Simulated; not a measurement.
# Debugging a many-body input for SrZrS3 (Pnma)

What is wrong with this input for SrZrS3 (Pnma)?

Main program and level: unnamed code; G0W0 on LDA, plane waves, PAW.

## 1. Starting point

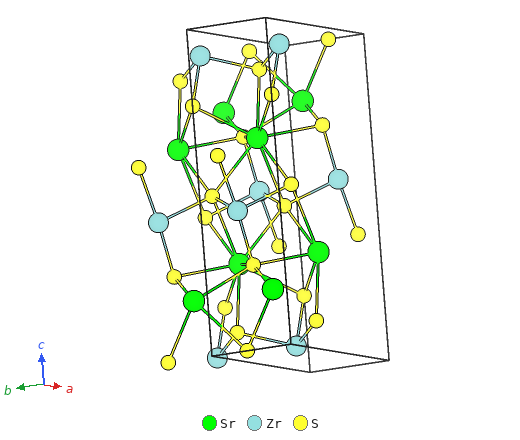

The starting structure, seen from a free direction (strontium green, zirconium light teal, sulfur yellow). 1×2×1 cells are drawn.

Geometry: measured lattice cell, ions relaxed with LDA; the structure entry is the Materials Project's. The runs that relaxed it are not among those shown. The default PAW set here is soft_2. Its files were made with PBE.

## 2. First try

Contents of input.yaml:

```yaml
crystal:
  lattice:
    - [8.504, 0.0, 0.0]
    - [0.0, 3.82, 0.0]
    - [0.0, 0.0, 13.917]
  atoms:
    - { symbol: Sr, position: [0.0639569214, 0.25, 0.1809669381] }
    - { symbol: Sr, position: [0.9360430786, 0.75, 0.8190330619] }
    - { symbol: Sr, position: [0.5639569214, 0.25, 0.3190330619] }
    - { symbol: Sr, position: [0.4360430786, 0.75, 0.6809669381] }
    - { symbol: Zr, position: [0.6733195084, 0.75, 0.0554089722] }
    - { symbol: Zr, position: [0.1733195084, 0.75, 0.4445910278] }
    - { symbol: Zr, position: [0.8266804916, 0.25, 0.5554089722] }
    - { symbol: Zr, position: [0.3266804916, 0.25, 0.9445910278] }
    - { symbol: S, position: [0.6626735706, 0.75, 0.4842720894] }
    - { symbol: S, position: [0.2073511067, 0.25, 0.7845789573] }
    - { symbol: S, position: [0.4866046343, 0.25, 0.1053468156] }
    - { symbol: S, position: [0.9866046343, 0.25, 0.3946531844] }
    - { symbol: S, position: [0.3373264294, 0.25, 0.5157279106] }
    - { symbol: S, position: [0.0133953657, 0.75, 0.6053468156] }
    - { symbol: S, position: [0.1626735706, 0.75, 0.0157279106] }
    - { symbol: S, position: [0.7073511067, 0.25, 0.7154210427] }
    - { symbol: S, position: [0.2926488933, 0.75, 0.2845789573] }
    - { symbol: S, position: [0.7926488933, 0.75, 0.2154210427] }
    - { symbol: S, position: [0.8373264294, 0.25, 0.9842720894] }
    - { symbol: S, position: [0.5133953657, 0.75, 0.8946531844] }
kpoints:
  mp_grid: { grid: [1, 1, 1] }
hamiltonian:
  xc: lda
scf:
  occupations: { method: fixed }
gw:
  n_empty_bands: 734
  ecut_chi: 80
  qp_bands: [v4, c4]
  qp_kpoints: band_edges
  screening: { model: contour_deformation }
```

Command:

```console
$ dft run input.yaml --threads 3 --pin off --max-ram 92160MiB --backend cuda --events-out ev --progress --plain --runs-dir out --devices 1 --max-vram 13GiB
```

Numbers of over 12 decimals in the logs are rounded to 6 here.

The program printed:

```text
GPUs: using 1 of 1 available (devices: 1).
Engine: dft, x86_64-unknown-linux-gnu
Pseudopotentials: kind: paw
Pseudopotential: Sr, paw, valence charge 10, recommended cutoff 420 eV (normal), Sr.paw
Pseudopotential: Zr, paw, valence charge 12, recommended cutoff 420 eV (normal), Zr.paw
Pseudopotential: S, paw, valence charge 6, recommended cutoff 420 eV (normal), S.paw
Functional definition: SPW92
  exchange = slater_x
  correlation = pw_c
device memory: the entry about to start is reckoned to put 2.1 GiB on a device that reports 31.8 GiB free (of which the cap on the GPU budget leaves the run 13.0 GiB)
GPU FFT provider: cuFFT
GPU libraries: cuBLAS 13.8.2, cuFFT 12.4.0, cuSOLVER 12.3.4
Crystal: 20 atoms, lattice volume = 452.098 Å³
Basis set: ecut = 420 eV, 8843 PW (Γ)
Bands: 100, of which v1, the nominal top of the filled ones, is band 80 counted from 1 (79 counted from 0)
Symmetry: 8 space group operations
Space group: Pnma (ITA 62), of the structure as read, at distance tolerance 7.7e-5 Å
k-points: 1
Non-local potential: Sr, projectors of the file, l = 0: 3, l = 1: 2, l = 2: 2
Non-local potential: Zr, projectors of the file, l = 0: 3, l = 1: 2, l = 2: 2, l = 3: 2
Non-local potential: S, projectors of the file, l = 0: 2, l = 1: 2, l = 2: 2
PAW form: soft (Blöchl's): semilocal exchange-correlation on the pseudo side does not see the compensation charge
PAW frozen core: Sr, regenerated for the run's functional, and the local potential with it (the file was generated under x = pbe(κ = 0.804, μ = 0.219515), c = pbe(β = 0.066725))
PAW frozen core: Zr, regenerated for the run's functional, and the local potential with it (the file was generated under x = pbe(κ = 0.804, μ = 0.219515), c = pbe(β = 0.066725))
PAW frozen core: S, regenerated for the run's functional, and the local potential with it (the file was generated under x = pbe(κ = 0.804, μ = 0.219515), c = pbe(β = 0.066725))
PAW one-centre angular grid: Sr, 110 points (default); XC on 64 Gauss nodes
PAW one-centre angular grid: Zr, 590 points (default); XC on 64 Gauss nodes
PAW one-centre angular grid: S, 110 points (default); XC on 64 Gauss nodes
Initial density: superposition of atomic densities (neutral atoms: chi_scale 0, normalization atom), corrected by the library's trained network
Initial wavefunctions: pseudopotential atomic-orbital guess
GPU buffer pool allocated for 155520 grid points (all kernels)
GPU transforms: local potential and band sums: pruned to the plane-wave sphere, on 60×25×96
Functional: x = slater, c = lda
SCF iter   1: F=—  HF=-40546.021800 eV  |F-HF|=—  |Δ(HF+E_count)|=         —  Δρ=1.66e-2  dr2=1.99e0  ethr=1.77e-3  ⟨swp⟩=5.0  Hψ=380  notcnv=0  defer=18
preconditioner: auto → Resta (q_TF=auto, 2.295 Å⁻¹)  ε∞=4.9  [insulator: Δε(μ)=0.291 eV  Ē_g=9.655 eV  n_scr=102 (ndim 8)  ℏωp=19.1 eV  f_vac=0.000  ε∞_Penn≈4.9]
SCF iter   2: F=—  HF=-40545.623290 eV  |F-HF|=—  |Δ(HF+E_count)|=   3.99e-1  Δρ=9.17e-3  dr2=4.93e-1  ethr=1.24e-3  ⟨swp⟩=2.0  Hψ=132  notcnv=0  defer=18
SCF iter   3: F=—  HF=-40545.544732 eV  |F-HF|=—  |Δ(HF+E_count)|=   7.86e-2  Δρ=4.33e-3  dr2=2.16e-1  ethr=3.08e-4  ⟨swp⟩=3.0  Hψ=131  notcnv=0  defer=18
SCF iter   4: F=—  HF=-40545.525938 eV  |F-HF|=—  |Δ(HF+E_count)|=   1.88e-2  Δρ=1.86e-3  dr2=3.86e-2  ethr=1.35e-4  ⟨swp⟩=3.0  Hψ=122  notcnv=0  defer=18
SCF iter   5: F=—  HF=-40545.523176 eV  |F-HF|=—  |Δ(HF+E_count)|=   2.76e-3  Δρ=5.51e-4  dr2=3.15e-3  ethr=2.41e-5  ⟨swp⟩=2.0  Hψ=114  notcnv=0  defer=18
SCF iter   6: F=—  HF=-40545.522997 eV  |F-HF|=—  |Δ(HF+E_count)|=   1.78e-4  Δρ=1.93e-4  dr2=1.65e-4  ethr=1.97e-6  ⟨swp⟩=2.0  Hψ=122  notcnv=0  defer=18
SCF iter   7: F=—  HF=-40545.523017 eV  |F-HF|=—  |Δ(HF+E_count)|=   2.02e-5  Δρ=4.01e-5  dr2=7.89e-6  ethr=1.03e-7  ⟨swp⟩=2.0  Hψ=136  notcnv=0  defer=16
SCF iter   8: F=—  HF=-40545.523020 eV  |F-HF|=—  |Δ(HF+E_count)|=   2.23e-6  Δρ=9.34e-6  dr2=5.49e-7  ethr=4.93e-9  ⟨swp⟩=2.0  Hψ=160  notcnv=0  defer=16
SCF iter   9: F=-40545.523020 eV  HF=-40545.523020 eV  |F-HF|=2.46e-8  |Δ(HF+E_count)|=   5.71e-8  Δρ=2.80e-6  dr2=4.92e-8  ethr=6.25e-11  ⟨swp⟩=16.0  Hψ=634  notcnv=0
SCF 1 converged in 9 iterations: F = -40545.523020 eV  dr2 = 4.92e-8
[...]
device memory: the entry about to start is reckoned to put 2.4 GiB on a device that reports 33.4 GiB free (of which the cap on the GPU budget leaves the run 13.0 GiB)
NSCF: frozen V_eff on 1 k-points
[...]
device memory: the entry about to start is reckoned to put 2.8 GiB on a device that reports 33.4 GiB free (of which the cap on the GPU budget leaves the run 13.0 GiB)
NSCF: frozen V_eff on 1 k-points
G₀W₀ screening: q 1/1
G₀W₀ self-energy: k 1/1
device memory: the entry about to start is reckoned to put 1.5 GiB on a device that reports 31.5 GiB free (of which the cap on the GPU budget leaves the run 13.0 GiB)
NSCF: frozen V_eff on 1 k-points
device memory: the entry about to start is reckoned to put 1.5 GiB on a device that reports 31.5 GiB free (of which the cap on the GPU budget leaves the run 13.0 GiB)
NSCF: frozen V_eff on 1 k-points
device memory: the entry about to start is reckoned to put 1.5 GiB on a device that reports 31.5 GiB free (of which the cap on the GPU budget leaves the run 13.0 GiB)
NSCF: frozen V_eff on 1 k-points
device memory: the entry about to start is reckoned to put 1.5 GiB on a device that reports 31.5 GiB free (of which the cap on the GPU budget leaves the run 13.0 GiB)
NSCF: frozen V_eff on 1 k-points
device memory: the entry about to start is reckoned to put 1.5 GiB on a device that reports 31.5 GiB free (of which the cap on the GPU budget leaves the run 13.0 GiB)
NSCF: frozen V_eff on 1 k-points
device memory: the entry about to start is reckoned to put 1.5 GiB on a device that reports 31.5 GiB free (of which the cap on the GPU budget leaves the run 13.0 GiB)
NSCF: frozen V_eff on 1 k-points
device memory: the entry about to start is reckoned to put 1.5 GiB on a device that reports 31.5 GiB free (of which the cap on the GPU budget leaves the run 13.0 GiB)
NSCF: frozen V_eff on 1 k-points
SCF converged after 9 iterations
Free energy (F): -40545.523020 eV
Harris-Foulkes:  -40545.523020 eV  (|F-HF|=2.46e-8)
Internal energy: -40545.523020 eV  (E = F + TS)
E sigma→0 (E₀):  -40545.523020 eV
Fermi energy:    8.176533 eV
--- Per-component energies (eV) ---
  E_band       = -872.604460
  E_kinetic    = 3641.532616
  E_local      = -7376.668957  (includes V_loc(G=0)·N_el)
  E_nonlocal   = 1504.069047
  E_hartree    = 2205.515466
  E_xc         = -2498.926826
  E_vxc        = -2482.544641  (∫ρ·V_xc dr)
  E_paw        = -28608.740434  (= ΣΔE_a)
  E_vpaw       = -570.026187  (= ΣTr[D̂ρ^β])
  E_aug_tail   = 0.000103  (compensation charges beyond the density's cutoff)
  E_ewald      = -9416.800550
  E_core_change = 4.496516  (= ΣΔE_core)
  E_smearing   = -0.000000  (= −TS)
  E_closure    = 0.000000  (closes the sum)
  Σ components = -40545.523020   (vs F -40545.523020, Δ=0.00e0)
--- Band table (eV) ---
  k-point 0: bands = [... 76 lower, 7.6629, 7.6663, 7.9461, 8.1765, 8.3602, 8.7009, 9.3333, 9.3821, ... 16 higher]
--- G₀W₀: contour deformation, 8 samples at zero and on the imaginary axis and 1 off it, 1 q-point, 734 empty bands' worth ---
  eigenvalues of the whole cell's RPA ε∞ on this k-mesh (on a slab, of 1 + 4πα/V) = 8.6297, 11.3961, 25.1311; static W/v taken at q = 0 is -0.077049
  gw.qp_kpoints: band_edges: 1 of 1 stored k-point solved, in 1 pass; an edge of the gap read off the rows below is read off those points alone
  `?` marks the rows in doubt; gw_qp.tsv's column doubts and the gw_qp event give each row's grounds
    ik  band        ε_KS         Σx   Σc(E_QP)       V_xc       Z   E_QP_lin       E_QP  E_QP is
     0    77      7.6629   -17.3683     1.6542   -15.7847  0.7525     7.7335     7.7335  root
     0    78      7.6663   -18.6132     2.5851   -15.9093  0.7214     7.5469     7.5476  root
     0    79      7.9461   -17.9345     2.3195   -15.6263  0.6009     7.9571     7.9574  root
     0    80      8.1765   -18.1678     2.1537   -16.0120  0.7011     8.1744     8.1744  root
     0    81      8.3602    -7.9562    -4.7719   -13.2843  0.7164     8.9376     8.9163  root
     0    82      8.7009    -8.8417    -4.7826   -14.3515  0.5665     9.1386     9.4280  root ?
     0    83      9.3333    -8.8716    -5.5014   -15.2507  0.6424     9.9504    10.2110  root ?
     0    84      9.3821    -9.0230    -5.5648   -15.4680  0.6236     9.9850    10.2622  root ?
```

Elapsed: 9.2 s, on 1 × NVIDIA H100 80GB HBM3 (shared by 6 runs) with 3 threads of AMD EPYC 7R13 (Zen 3), shared host; peak memory 1.5 GiB; 12 s of CPU time.

**Diagnosis.**

The run ended normally, though the input holds a fault or crude settings.

The fault: G0W0 on a mesh far too coarse. So few points can't sample the density or the screening, and the band edges may lie elsewhere in the zone.

It printed a gap of 0.74 eV, which is an artefact of the settings.

## 3. A better input

G0W0 replaces the xc potential by the self-energy, built once from these orbitals. Only a window of levels is corrected, while the sums run over the empty bands that the input names.

input.yaml, as its differences from that of step 2:

```diff
@@ -27,3 +27,3 @@
 kpoints:
-  mp_grid: { grid: [1, 1, 1] }
+  mp_grid: { grid: [2, 4, 2] }
 hamiltonian:
@@ -33,4 +33,4 @@
 gw:
-  n_empty_bands: 734
-  ecut_chi: 80
+  n_empty_bands: 627
+  ecut_chi: 72
   qp_bands: [v4, c4]
```

The program printed:

```text
GPUs: using 1 of 1 available (devices: 1).
[...]
GPU FFT provider: cuFFT
GPU libraries: cuBLAS 13.8.2, cuFFT 12.4.0, cuSOLVER 12.3.4
Crystal: 20 atoms, lattice volume = 452.098 Å³
Basis set: ecut = 420 eV, 8843 PW (Γ)
Bands: 100, of which v1, the nominal top of the filled ones, is band 80 counted from 1 (79 counted from 0)
Symmetry: 8 space group operations
[...]
k-points: 12 of 16
[...]
GPU buffer pool allocated for 155520 grid points (all kernels)
[...]
SCF iter   1: F=—  HF=-40559.130774 eV  |F-HF|=—  |Δ(HF+E_count)|=         —  Δρ=6.08e-3  dr2=1.85e-1  ethr=1.77e-3  ⟨swp⟩=5.1  Hψ=4646  notcnv=0  defer=206
[...]
SCF iter   8: F=-40559.086028 eV  HF=-40559.086028 eV  |F-HF|=4.31e-9  |Δ(HF+E_count)|=   1.31e-8  Δρ=1.33e-6  dr2=1.01e-8  ethr=6.25e-11  ⟨swp⟩=14.8  Hψ=6383  notcnv=0
SCF 1 converged in 8 iterations: F = -40559.086028 eV  dr2 = 1.01e-8
[...]
0    77      7.4701   -18.1183     2.0627   -15.9080  0.7450     7.3222     7.3226  root
     0    78      7.4813   -17.8994     1.9090   -15.8857  0.7490     7.3765     7.3767  root
     0    79      7.7069   -17.7112     1.9870   -15.6203  0.7398     7.6028     7.6030  root
     0    80      7.9304   -18.0322     1.9235   -16.0246  0.7440     7.8462     7.8464  root
     0    81      8.3034    -8.6500    -4.0859   -13.5006  0.7640     9.0803     9.0680  root
     0    82      8.6335    -9.6807    -4.1172   -14.5686  0.7524     9.4172     9.4042  root
     0    83      9.2471    -9.7541    -4.8327   -15.4878  0.7402    10.1695    10.1480  root
     0    84      9.3003    -9.9626    -4.8359   -15.7064  0.7379    10.2281    10.2082  root
[...]
11    81      9.4588   -10.0044    -4.4507   -15.3110  0.7479    10.3348    10.3146  root
    11    82      9.4588   -10.0044    -4.4507   -15.3110  0.7479    10.3348    10.3146  root
    11    83      9.4588   -10.0044    -4.4507   -15.3110  0.7479    10.3348    10.3146  root
    11    84      9.4588   -10.0044    -4.4507   -15.3110  0.7479    10.3348    10.3146  root
[key lines of the parts left out:]
SCF converged after 8 iterations
Free energy (F): -40559.086028 eV
Fermi energy:    7.930450 eV
```

Wall time 94 s (1 × NVIDIA H100 80GB HBM3 (shared by 6 runs) with 3 threads); peak memory 3.5 GiB.

Numbers from this step:

| Item | Value |
| --- | --- |
| bands summed | 707 |
| RPA ε∞ on this mesh (eigenvalues) | 7.171, 7.464, 10.57 |
| plane waves in the screening matrix | 641 |
| q-points in the mesh | 16 |
| G0W0 gap on the mesh | 1.222 eV |
| k of the valence top | 0, 0, 0 |
| k of the conduction bottom | 0, 0, 0 |
| starting gap on the mesh | 0.3730 eV |
| Z at the valence top | 0.7440 |
| Z at the conduction bottom | 0.7640 |
| least direct G0W0 gap on the computed points | 1.222 eV |

The gap on the mesh goes from 0.37 eV to 1.22 eV, a correction of +0.85 eV. Between the two edge states, bare exchange in place of the xc potential would open the gap by 6.86 eV, and correlation takes back 6.01 eV.

## 4. Results

```
first try  : converged after 9.2 s
better run : G0W0 gap on the mesh 1.22 eV (2×4×2 mesh, 627 empty bands, screening to 72 eV)
```

The second run differs in: mesh, empty bands and screening cutoff (eV). Bands and cutoff are finite, so the gap is not at the basis limit. The miss can reach some tenths of an eV and take either sign; the mesh is an error of its own. The 2×4×2 mesh is coarse for this cell (its supercell is 15 Å along the shortest edge). The RPA ε∞ on it, from the LDA start, is 7.17, 7.46 and 10.57; such meshes misread the long-range screening, most where the gap is narrow. The many-body steps are scalar-relativistic: spin-orbit coupling is not in them.

[Paths, hosts, dates, memory and timing lines, banners, echoed tables and standing remarks are left out of the program output.]

[Logs are printed without paths, hosts, clocks, repeated set-up lines and the standing remarks that a program may print on its own settings, such as how far it seeks lower states.]

[Runs of the session that timed out or met a known fault of the program may be left out.]

[Cells called generated may have been cut or substituted from an entry of the Crystallography Open Database or the Materials Project.]

[Hosts, paths, dates, database ids (printed as entryN), source tags and the programs' standing remarks are cut or masked in the printed files.]
